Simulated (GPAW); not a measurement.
# Near-edge structure at the Mg K edge of Mg on a Li site in LiB

What would an atomic-resolution core-loss or X-ray measurement see at and around this defect? System: Mg on a Li site in LiB.

Main program and level: GPAW 26.7.0; X-ray absorption from dipole matrix elements to empty bands, plane-wave PAW LDA.

## Step 1: Set-up

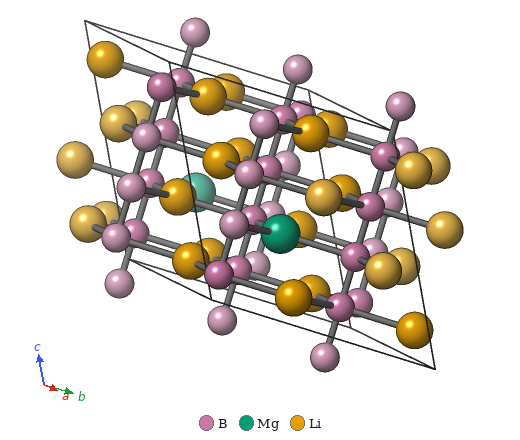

Start, viewed slightly off an axis; boron pink, magnesium teal, lithium orange. Some periodic images of atoms are drawn too.

The cell holds 24 atoms: 12 B, 1 Mg and 11 Li. Its edges and angles: a = 6.945 Å, b = 6.945 Å, c = 7.376 Å, α = 118.1°, β = 118.1°, γ = 60.0°. It derives from LiB. Mg on a Li site, neutral, in a 24-site supercell of LiB.

## Step 2: Relaxation

Bond lengths around the absorber set the edge shape, so the atoms are relaxed before any spectrum.

Input file relax.py:

```python
import numpy as np
from ase import Atoms
from ase.parallel import parprint, paropen
from gpaw import GPAW, PW, FermiDirac, Mixer, MixerDif, setup_paths
from ase.optimize import BFGS

atoms = Atoms('B12MgLi11',
    cell=[[0, -6.94501075, 0],
     [6.01455574, -3.47250537, 0],
     [-2.00485191, 3.47250537, 6.19076044]],
    scaled_positions=[[0.125, 0.125, 0.375],
     [0.4583333, 0.4583333, 0.375],
     [0.2916667, 0.2916667, 0.875],
     [0.7916667, 0.7916667, 0.375],
     [0.625, 0.625, 0.875],
     [0.9583333, 0.9583333, 0.875],
     [0.0416667, 0.0416667, 0.125],
     [0.375, 0.375, 0.125],
     [0.2083333, 0.2083333, 0.625],
     [0.7083333, 0.7083333, 0.125],
     [0.5416667, 0.5416667, 0.625],
     [0.875, 0.875, 0.625],
     [0.7916667, 0.4583333, 0.375],
     [0.125, 0.7916667, 0.375],
     [0.9583333, 0.625, 0.875],
     [0.4583333, 0.125, 0.375],
     [0.2916667, 0.9583333, 0.875],
     [0.625, 0.2916667, 0.875],
     [0.7083333, 0.0416667, 0.125],
     [0.0416667, 0.375, 0.125],
     [0.875, 0.2083333, 0.625],
     [0.375, 0.7083333, 0.125],
     [0.2083333, 0.5416667, 0.625],
     [0.5416667, 0.875, 0.625]],
    magmoms=[0.0, 0.0, 0.0, 0.0, 0.0, 0.0, 0.0, 0.0, 0.0, 0.0, 0.0, 0.0, 0.5, 0.0, 0.0, 0.0, 0.0, 0.0, 0.0, 0.0, 0.0, 0.0, 0.0, 0.0],
    pbc=True)
atoms.calc = GPAW(legacy_gpaw=True, mode=PW(450), xc='LDA', setups={},
    kpts={'size': (3, 3, 3), 'gamma': True}, occupations=FermiDirac(0.08),
    charge=0, mixer=MixerDif(0.05, 8, 50), maxiter=150,
    convergence={'density': 0.0001}, txt='relax.txt')
steps = []
opt = BFGS(atoms, logfile='-')
opt.attach(lambda: steps.append([atoms.get_potential_energy(), float(np.linalg.norm(atoms.get_forces(), axis=1).max())]))
done = opt.run(fmax=0.06, steps=35)
out = dict(done=bool(done), steps=steps, frac=atoms.get_scaled_positions().tolist())
import json
with paropen('out.json', 'w') as f:
    json.dump(out, f)
```

Started as:

```
> OMP_NUM_THREADS=1 mpirun -n 4 gpaw python relax.py
```

Numbers of over 12 decimals in the logs are rounded to 6 here.

What it wrote:

```text
Input parameters:
  convergence: {density: 0.0001}
  kpts: {gamma: True,
         size: (3, 3, 3)}
  maxiter: 150
  mixer: {backend: pulay,
          beta: 0.05,
          method: difference,
          nmaxold: 8,
          weight: 50}
  mode: {ecut: 450.000000,
         name: pw}
  occupations: {fixmagmom: False,
                name: fermi-dirac,
                width: 0.08}

Initialize ...

[... PAW data sets ...]

[...]
22 Li   -0.02027   -0.03147   -0.00942
 23 Li    0.03739   -0.00182   -0.00942
Step     Time          Energy          fmax
BFGS:    0 22:19:22     -116.857429        0.264016
BFGS:    1 22:19:45     -116.866534        0.253620
BFGS:    2 22:20:17     -116.919825        0.398140
BFGS:    3 22:20:49     -116.938324        0.341141
[...]
BFGS:   13 22:25:21     -116.964462        0.065707
BFGS:   14 22:25:47     -116.965128        0.038596
[key lines of the parts left out:]
Converged after 9 iterations.
Dipole moment: (0.646196, -1.578431, -0.499438) |e|*Ang
Free energy:   -116.965128
Fermi level: 3.83216
```

The job ended after 7.4 min (4 MPI ranks of Arm Neoverse V2, shared host; peak memory 0.44 GiB).

In 14 steps the energy fell by 107 meV (energies extrapolated to zero smearing) and the largest force to 0.039 eV/Å. Atom 22 (Li; the text counts from 1, the script from 0) is among those that moved most, by 0.11 Å.

## Step 3: Ground state of the crystal

The ground state comes first: it tells whether the system has a gap, which decides how the excited electron is treated.

Input file scf.py:

```python
import numpy as np
from ase import Atoms
from ase.parallel import parprint, paropen
from gpaw import GPAW, PW, FermiDirac, Mixer, MixerDif, setup_paths
from gpaw.test import gen
setup_paths.insert(0, '.')
gen('Mg', name='nch1s', xcname='LDA', corehole=(1, 0, 0), write_xml=True)
from gpaw.mpi import world
world.barrier()

atoms = Atoms('B12MgLi11',
    cell=[[0, -6.94501075, 0],
     [6.01455574, -3.47250537, 0],
     [-2.00485191, 3.47250537, 6.19076044]],
    scaled_positions=[[0.1255091, 0.1244909, 0.375],
     [0.4578243, 0.4583333, 0.375],
     [0.2916666, 0.2934802, 0.875],
     [0.7916667, 0.7921757, 0.375],
     [0.6268135, 0.6231865, 0.875],
     [0.9565198, 0.9583334, 0.875],
     [0.0327764, 0.0501146, 0.1248815],
     [0.3834479, 0.3753239, 0.1248815],
     [0.1998854, 0.2172236, 0.6251184],
     [0.7086572, 0.6994431, 0.1248815],
     [0.5505569, 0.5413428, 0.6251185],
     [0.8746761, 0.8665521, 0.6251185],
     [0.7916666, 0.4583334, 0.375],
     [0.1256761, 0.7923427, 0.3770282],
     [0.957361, 0.6240277, 0.872083],
     [0.4576573, 0.1243239, 0.3729718],
     [0.2916666, 0.9583333, 0.875],
     [0.6259723, 0.292639, 0.877917],
     [0.7046415, 0.0262375, 0.1142927],
     [0.0500804, 0.3713082, 0.1142927],
     [0.8786918, 0.1999196, 0.6357073],
     [0.3595708, 0.7167471, 0.1142927],
     [0.2237625, 0.5453585, 0.6357073],
     [0.533253, 0.8904292, 0.6357073]],
    magmoms=[0.0, 0.0, 0.0, 0.0, 0.0, 0.0, 0.0, 0.0, 0.0, 0.0, 0.0, 0.0, 0.5, 0.0, 0.0, 0.0, 0.0, 0.0, 0.0, 0.0, 0.0, 0.0, 0.0, 0.0],
    pbc=True)
atoms.calc = calc = GPAW(legacy_gpaw=True, mode=PW(450), xc='LDA', setups={12: 'nch1s'},
    kpts={'size': (3, 3, 3), 'gamma': True}, occupations=FermiDirac(0.05),
    charge=0, mixer=MixerDif(0.05, 8, 50), maxiter=150,
    convergence={'density': 0.0001}, txt='scf.txt')
energy = atoms.get_potential_energy() + calc.get_reference_energy()
ef = calc.get_fermi_level()
out = dict(energy=energy, fermi=ef, forces=atoms.get_forces().tolist(), magmoms=atoms.get_magnetic_moments().tolist())
parprint(f'all-electron energy {energy:.4f} eV, Fermi level {ef:.4f} eV')
ev = np.array([[calc.get_eigenvalues(k, s) for k in range(len(calc.get_ibz_k_points()))] for s in range(calc.get_number_of_spins())])
out['homo'], out['lumo'], out['counts'] = ev[ev < ef].max(), ev[ev > ef].min(), sorted(set((ev < ef).sum((0, 2)).tolist()))
out['filled'] = (ev[:, 0] < ef).sum(1).tolist()
import json
with paropen('out.json', 'w') as f:
    json.dump(out, f)
```

Started as:

```
> OMP_NUM_THREADS=1 mpirun -n 4 gpaw python scf.py
```

What it wrote:

```text
Input parameters:
  convergence: {density: 0.0001}
  kpts: {gamma: True,
         size: (3, 3, 3)}
  maxiter: 150
  mixer: {backend: pulay,
          beta: 0.05,
          method: difference,
          nmaxold: 8,
          weight: 50}
  mode: {ecut: 450.000000,
         name: pw}
  occupations: {fixmagmom: False,
                name: fermi-dirac,
                width: 0.05}
  setups: {12: nch1s}

Initialize ...

[... PAW data sets ...]

Reference energy: -15574.298177  # eV

Spin-polarized calculation.
Initial magnetic moment: 0.500000

[... convergence settings ...]
Symmetries present (total): 1
  [... symmetry matrices ...]

27 k-points: 3 x 3 x 3 Monkhorst-Pack grid
14 k-points in the irreducible part of the Brillouin zone
       k-points in crystal coordinates                weights
   0:     0.00000000    0.00000000    0.00000000          1/27
   1:     0.00000000    0.00000000    0.33333333          2/27
   2:     0.00000000    0.33333333   -0.33333333          2/27
   3:     0.00000000    0.33333333    0.00000000          2/27
   4:     0.00000000    0.33333333    0.33333333          2/27
   5:     0.33333333   -0.33333333   -0.33333333          2/27
   6:     0.33333333   -0.33333333    0.00000000          2/27
   7:     0.33333333   -0.33333333    0.33333333          2/27
   8:     0.33333333    0.00000000   -0.33333333          2/27
   9:     0.33333333    0.00000000    0.00000000          2/27
          ...
  13:     0.33333333    0.33333333    0.33333333          2/27

Wave functions: Plane wave expansion
  Cutoff energy: 450.000 eV
  Number of coefficients (min, max): 5584, 5618
  Pulay-stress correction: 0.000000 eV/Ang^3 (de/decut=0.000000)
  Using FFTW library
  Wavefunction extrapolation:
    Improved wavefunction reuse through dual PAW basis

Occupation numbers: Fermi-Dirac:
  width: 0.0500  # eV

Eigensolver
   Davidson(niter=2)

Densities:
  Coarse grid: 35*35*40 grid
  Fine grid: 70*70*80 grid
  Total Charge: 0.000000

Density mixing:
  Method: difference
  Backend: pulay
  Linear mixing parameter: 0.05
  old densities: 8
  Width of damping distribution: 1.1
  Damping of long wavelength oscillations: 50

[... Hamiltonian set-up ...]
Number of atoms: 24
Number of atomic orbitals: 100
Number of bands in calculation: 39
Number of valence electrons: 57
Bands to converge: occupied

... initialized

Initializing position-dependent things.

Density initialized from atomic densities
Creating initial wave functions:
  39 bands from LCAO basis set

            B
          Li        Li
            B B Li

            BLi  B
         Lii       Lii
            B B  B
             Mg Li
              B  B
         Li        Li
                 B

Atomic positions and initial magnetic moments

Positions:
   0 B     -0.003062   -0.001768    2.321535    ( 0.0000,  0.0000,  0.0000)
   1 B      2.004852   -3.468970    2.321535    ( 0.0000,  0.0000,  0.0000)
   2 B      0.010908   -0.006297    5.416915    ( 0.0000,  0.0000,  0.0000)
   3 B      4.012765   -6.946779    2.321535    ( 0.0000,  0.0000,  0.0000)
   4 B      1.993945   -3.478803    5.416915    ( 0.0000,  0.0000,  0.0000)
   5 B      4.009704   -6.932416    5.416915    ( 0.0000,  0.0000,  0.0000)
   6 B      0.051048    0.031996    0.773111    ( 0.0000,  0.0000,  0.0000)
[...]
21 Li     4.081775   -4.589249    0.707559    ( 0.0000,  0.0000,  0.0000)
  22 Li     2.005590   -1.240296    3.935512    ( 0.0000,  0.0000,  0.0000)
  23 Li     4.081037   -4.587971    3.935512    ( 0.0000,  0.0000,  0.0000)

Unit cell:
           periodic     x           y           z      points  spacing
  1. axis:    yes    0.000000   -6.945011    0.000000    35     0.1635
  2. axis:    yes    6.014556   -3.472505    0.000000    35     0.1635
  3. axis:    yes   -2.004852    3.472505    6.190760    40     0.1548

[...]
iter:  13  -116.922126c  -5.18  -2.98    -0.0000
iter:  14  -116.922033c  -5.23  -3.27    -0.0000
iter:  15  -116.922031c  -6.40  -3.70    -0.0000
iter:  16  -116.922021c  -6.83  -4.11c   -0.0000
iter:  17  -116.922024c  -7.48c -4.41c   -0.0000

Converged after 17 iterations.

Dipole moment: (0.646473, -1.577321, -0.498989) |e|*Ang

Total magnetic moment: (0.000000, 0.000000, -0.000000)
Local magnetic moments:
   0 B  ( 0.000000,  0.000000,  0.000000)
   1 B  ( 0.000000,  0.000000,  0.000000)
   2 B  ( 0.000000,  0.000000, -0.000000)
   3 B  ( 0.000000,  0.000000,  0.000000)
   4 B  ( 0.000000,  0.000000, -0.000000)
   5 B  ( 0.000000,  0.000000, -0.000000)
   6 B  ( 0.000000,  0.000000,  0.000000)
   7 B  ( 0.000000,  0.000000,  0.000000)
   8 B  ( 0.000000,  0.000000,  0.000000)
   9 B  ( 0.000000,  0.000000,  0.000000)
  10 B  ( 0.000000,  0.000000,  0.000000)
  11 B  ( 0.000000,  0.000000,  0.000000)
  12 Mg ( 0.000000,  0.000000, -0.000000)
  13 Li ( 0.000000,  0.000000,  0.000000)
  14 Li ( 0.000000,  0.000000,  0.000000)
  15 Li ( 0.000000,  0.000000,  0.000000)
  16 Li ( 0.000000,  0.000000,  0.000000)
  17 Li ( 0.000000,  0.000000,  0.000000)
  18 Li ( 0.000000,  0.000000,  0.000000)
  19 Li ( 0.000000,  0.000000,  0.000000)
  20 Li ( 0.000000,  0.000000,  0.000000)
  21 Li ( 0.000000,  0.000000,  0.000000)
  22 Li ( 0.000000,  0.000000,  0.000000)
  23 Li ( 0.000000,  0.000000,  0.000000)

Energy contributions relative to reference atoms: (reference = -15574.298177)

Kinetic:       +113.686219
Potential:      -93.734411
External:        +0.000000
XC:            -136.626250
Entropy (-ST):   -0.036976
Local:           -0.229094
SIC:             +0.000000
--------------------------
Free energy:   -116.940513
Extrapolated:  -116.922024

Spin contamination: 0.000000 electrons
Showing only first 2 kpts
                      Up                     Down
 Kpt  Band  Eigenvalues  Occupancy  Eigenvalues  Occupancy
  0    26      4.96973    0.00000      4.96973    0.00000
  0    27      4.96973    0.00000      4.96973    0.00000
  0    28      5.01444    0.00000      5.01444    0.00000
  0    29      5.01444    0.00000      5.01444    0.00000

  1    26      2.97035    1.00000      2.97035    1.00000
  1    27      2.97242    1.00000      2.97242    1.00000
  1    28      3.46262    0.99915      3.46262    0.99915
  1    29      3.59718    0.98761      3.59718    0.98761

Fermi level: 3.81609

No gap
No difference between direct/indirect transitions

Forces in eV/Ang:
  0 B    -0.00705   -0.00407   -0.00001
  1 B     0.00000    0.00815    0.00000
  2 B     0.00396   -0.00229   -0.00001
  3 B     0.00706   -0.00407    0.00000
  4 B    -0.00396   -0.00229    0.00000
  5 B    -0.00000    0.00457    0.00000
  6 B    -0.03275   -0.02003   -0.00636
[...]
21 Li    0.01755    0.03327    0.00889
 22 Li   -0.02004   -0.03184   -0.00889
 23 Li    0.03759   -0.00143   -0.00889
Scalar-relativistic atomic LDA calculation for Mg (Magnesium, Z=12)
Core hole in 1s state (1s occupation: 2.0)
450 radial gridpoints.
|------------------------------------------------|
|------------------------------------------------|
[... the atom generator's iteration count ...]

Energy contributions:
-------------------------
Kinetic:     +199.421891
XC:           -15.478236
Potential:   -383.390681
-------------------------
Total:       -199.447026

state      eigenvalue         ekin         rmax
-----------------------------------------------
1s^2.0 :   -46.058148    66.987568        0.085
2s^2.0 :    -2.913890     8.631240        0.548
2p^6.0 :    -1.717103     7.802539        0.477
3s^2.0 :    -0.175717     0.684522        2.514
3p^0.0 :    -0.050476     0.349037        3.500
-----------------------------------------------
(units: Bohr and Hartree)

Generating PAW setup
Kinetic energy of the core from tauc = 134.219440
Cutoffs:
rc(s)=2.060
rc(p)=2.050
rc(d)=1.960
rc(vbar)=2.000
rc(comp)=1.950
rc(nct)=2.060

Kinetic energy of the core states: 133.975135
Charge: 0.0
Core electrons: 2.0
Valence electrons: 10.0
Pseudo-core charge: 0.000000
Shape function alpha=2.630
Pseudo-electron charge 2.915379
state    eigenvalue         norm
--------------------------------
2s(2) :    -2.913890     0.147237
3s(2) :    -0.175717     1.006311
2p(6) :    -1.717103     0.101380
3p(0) :    -0.050476     0.993759
*d    :     0.000000
--------------------------------

Diagonalizing with gridspacing h=0.050

state   all-electron     PAW
-------------------------------
2s:      -2.913890    -2.914469
2p:      -1.717103    -1.717995
*d:                    0.032132
*f:                    0.068122
-------------------------------
all-electron energy -15691.2202 eV, Fermi level 3.8161 eV
```

It took 56 s on 4 MPI ranks; peak memory 0.42 GiB.

The mesh shows no gap, so the system is treated as a metal and the core electron is put at the Fermi level (neutral cell).

## Step 4: Reference energy of the cell

The photon energy needs a difference of total energies, so the cell and mesh of the coming hole run are first run without a hole.

Changes to scf.py since step 3:

```diff
@@ -41,3 +41,3 @@
 atoms.calc = calc = GPAW(legacy_gpaw=True, mode=PW(450), xc='LDA', setups={12: 'nch1s'},
-    kpts={'size': (3, 3, 3), 'gamma': True}, occupations=FermiDirac(0.05),
+    kpts={'size': (3, 3, 3), 'gamma': True}, occupations=FermiDirac(0.1),
     charge=0, mixer=MixerDif(0.05, 8, 50), maxiter=150,
```

What it wrote:

```text
Input parameters:
  convergence: {density: 0.0001}
  kpts: {gamma: True,
         size: (3, 3, 3)}
  maxiter: 150
  mixer: {backend: pulay,
          beta: 0.05,
          method: difference,
          nmaxold: 8,
          weight: 50}
  mode: {ecut: 450.000000,
         name: pw}
  occupations: {fixmagmom: False,
                name: fermi-dirac,
                width: 0.1}
  setups: {12: nch1s}

Initialize ...

[...]
2s(2) :    -2.913890     0.147237
3s(2) :    -0.175717     1.006311
2p(6) :    -1.717103     0.101380
3p(0) :    -0.050476     0.993759
*d    :     0.000000
--------------------------------

Diagonalizing with gridspacing h=0.050

state   all-electron     PAW
-------------------------------
2s:      -2.913890    -2.914469
2p:      -1.717103    -1.717995
*d:                    0.032132
*f:                    0.068122
-------------------------------
all-electron energy -15691.2311 eV, Fermi level 3.8422 eV
[key lines of the parts left out:]
Converged after 18 iterations.
Dipole moment: (0.646348, -1.578612, -0.500276) |e|*Ang
Free energy:   -116.984354
Fermi level: 3.84216
```

It took 59 s on 4 MPI ranks; peak memory 0.42 GiB.

Reference energy: -15691.231 eV with the cores included.

(Part 1 of 3 ends here.)

[Banner, clock and machine lines of the logs are left out without a mark of their own.]

[Logs are printed without paths, hosts, clocks, repeated set-up lines and the standing remarks that a program may print on its own settings, such as how far it seeks lower states.]

[Hosts, paths, dates, database ids (printed as entryN), source tags and the programs' standing remarks are cut or masked in the printed files.]

[Lists of maxima count a maximum above −3 eV only where it reaches 4 % of the highest in the window and stands out from its surroundings by 2 % of it (1.5 % where it reaches 55 %); shoulders and weaker maxima are passed over, and of the rest the first, up to two pre-edge ones and the few strongest are named.]
